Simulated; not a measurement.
## Run report: C$_{4}$H$_{12}$HfO$_{4}$ (charge +1), single-point calculation

C$_{4}$H$_{12}$HfO$_{4}$ (Hf(OMe)4), charge +1, multiplicity 2, computed with UKS PBE0-D4/def2-TZVP.

The geometry comes from this level: PBE-D4/def2-SVP.

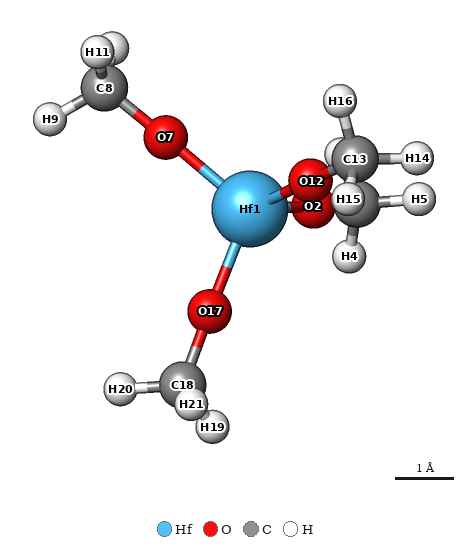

**Figure 1.** The structure as given in the input (ball-and-stick view, seen at a tilt; atoms are numbered from 1 in the order of the input). Sticks mark near contacts. Bond lengths as drawn: C–H 1.11 to 1.12 Å, C–O 1.39 Å and Hf–O 1.95 Å.

The input:
```yaml
crystal:
  periodic: [false, false, false]
  atoms:
    - {symbol: Hf, position_ang: [-0.000137, 0.000115, 0.000081]}
    - {symbol: O, position_ang: [0.749159, -0.628870, 1.683737]}
    - {symbol: C, position_ang: [1.307158, -1.103754, 2.865164]}
    - {symbol: H, position_ang: [0.856750, -2.078571, 3.165621]}
    - {symbol: H, position_ang: [1.148258, -0.388814, 3.705884]}
    - {symbol: H, position_ang: [2.406388, -1.260665, 2.762745]}
    - {symbol: O, position_ang: [1.322918, -0.200836, -1.414487]}
    - {symbol: C, position_ang: [2.238163, -0.349978, -2.450234]}
    - {symbol: H, position_ang: [1.950431, -1.184475, -3.131579]}
    - {symbol: H, position_ang: [3.259246, -0.572469, -2.061532]}
    - {symbol: H, position_ang: [2.309734, 0.576008, -3.067342]}
    - {symbol: O, position_ang: [-0.490046, 1.877159, 0.168497]}
    - {symbol: C, position_ang: [-0.811084, 3.221658, 0.316501]}
    - {symbol: H, position_ang: [-0.773220, 3.534538, 1.386117]}
    - {symbol: H, position_ang: [-1.838393, 3.437978, -0.059065]}
    - {symbol: H, position_ang: [-0.104446, 3.873931, -0.247958]}
    - {symbol: O, position_ang: [-1.582383, -1.047114, -0.437511]}
    - {symbol: C, position_ang: [-2.734156, -1.767969, -0.731479]}
    - {symbol: H, position_ang: [-3.068813, -2.375266, 0.141784]}
    - {symbol: H, position_ang: [-2.568864, -2.469019, -1.582618]}
    - {symbol: H, position_ang: [-3.576642, -1.093606, -1.012315]}
basis:
  gaussian: {orbitals: def2-TZVP}
total_charge: 1
magnetization: {spin_polarized: true, initial_magnetization: 1}
hamiltonian: {xc: pbe0, dispersion: d4}
scf: {omitted_lower_state_checks: [starts]}
output: {orbitals: {seedname: orbitals}}
```

Machine: 4 threads of Arm Neoverse N1, 23 GiB of memory available, shared host.

Command:
```bash
dft run in.yaml --threads 4 --pin off --events-out ev --progress --plain --max-ram 4787MiB
```

The program's output:
```
Functional definition: PBE0
  name "PBE0"
  cite "Adamo & Barone, J. Chem. Phys. 110, 6158 (1999) doi:10.1063/1.478522"
  cite "Perdew, Burke & Ernzerhof, Phys. Rev. Lett. 77, 3865 (1996) doi:10.1103/PhysRevLett.77.3865"
  parent pbe
  parameter a = 0.25
  parameter kappa = 0.804
  parameter beta = 0.06672455060314922
  exchange = (1 - a)*pbe_x(kappa = kappa, mu = beta*pi^2/3) + a*exact_x
  correlation = pbe_c(beta = beta)
these checks for a lower state are left out or cut short: starts
2245 factors; their error is unknown
mean field evaluation 1: about -13798.8632 eV, gradient 8.6e1 eV
mean field evaluation 2: about -13710.9414 eV, gradient 1.7e2 eV
mean field evaluation 4: about -13819.5608 eV, gradient 4.0e1 eV
mean field evaluation 8: about -13826.1287 eV, gradient 4.1e0 eV
mean field evaluation 16: about -13826.2141 eV, gradient 2.5e-1 eV
mean field evaluation 32: about -13826.2303 eV, gradient 9.5e-5 eV
mean field -13826.23033676 eV, -508.1045931204 hartree, gradient 4.0e-6 eV, S^2 0.763457; 0 other end points of the search recorded, 0 dependent functions left out
reference -13826.23038433 eV, -508.1045948687 hartree; 40, 39 occupied and 320, 321 virtual orbitals, 2245 factors
Total energy: -13826.53186772 eV, -508.1156741789 hartree
Checks for a lower state left out: starts
```

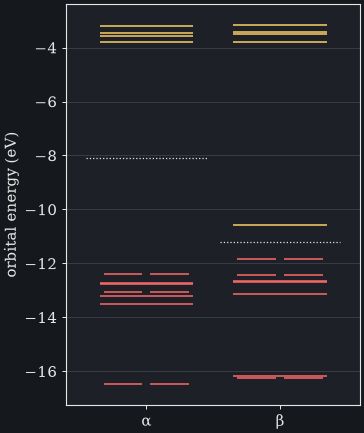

**Figure 2.** Orbital energies near the frontier for α and β spins; the dotted line parts filled from empty levels, and levels within 0.02 eV of each other stand side by side. α: highest filled −12.40 eV, lowest empty −3.81 eV, 8.59 eV apart; β: highest filled −11.84 eV, lowest empty −10.58 eV, 1.26 eV apart.

Summary:

| quantity | value |
| --- | --- |
| outcome | converged |
| total energy | −13826.5319 eV |
| mean-field energy | −13826.2304 eV |
| dispersion energy | −0.3015 eV |
| ⟨S²⟩ | 0.763 |
| SCF solution under orbital rotations | stable |
| HOMO (either spin) | −11.84 eV |
| LUMO (either spin) | −10.58 eV |
| wall time | 3.7 min (CPU time 15 min) |
| peak memory | 1.8 GiB |
